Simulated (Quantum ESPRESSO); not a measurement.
# PbSe: infrared lines

Clausthalite (PbSe, space group Fm3̄m, No. 225); a = 6.115 Å. Zone-centre modes computed with vdW-DF-cx in Quantum ESPRESSO (a plane-wave cutoff of 544 eV and 12 × 12 × 12 k-points), at the computed lattice constants. Each line is drawn with a width of 4 cm⁻¹, chosen for the plot; the lines are those of transverse modes, and the longitudinal ones of polar modes lie higher.

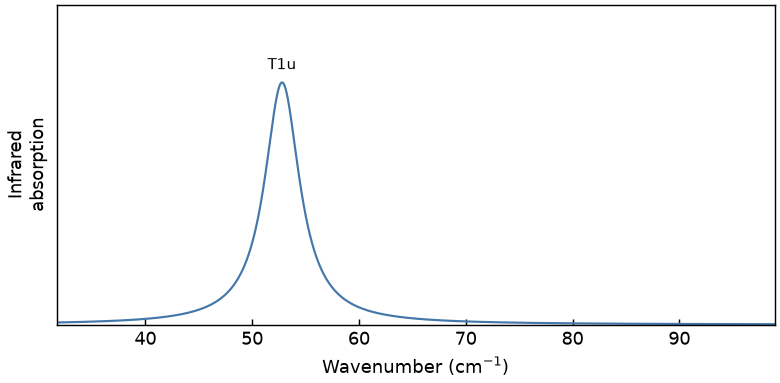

With two atoms in the primitive cell there are 3 optical modes. The two transverse ones lie at 52.8 cm⁻¹; the longitudinal one is lifted by its electric field.

The lowest polar modes of PbSe at the zone centre depend strongly on volume, functional and k-points, so their values here are no measure of the real ones.

Wall times in the study that this comes from, which may hold more runs than are used here (vdW-DF-cx, PbSe, 2 atoms, k-mesh 12×12×12, cutoff 40 Ry), on shared hosts:

| program | run | hardware | wall time |
| --- | --- | --- | --- |
| Quantum ESPRESSO's pw.x | SCF | 4 MPI ranks of Arm Neoverse V2 | 29 s |
| Quantum ESPRESSO's ph.x | phonons by linear response | 4 MPI ranks of Arm Neoverse V2 | 4.6 min |
| Quantum ESPRESSO's dynmat.x | zone-centre modes, IR and Raman | 1 thread of Arm Neoverse V2 | 0.47 s |

Each time is that of one step. Some steps read the files of earlier runs, which need not all be listed here.

[This study's Quantum ESPRESSO runs used version 7.5.]
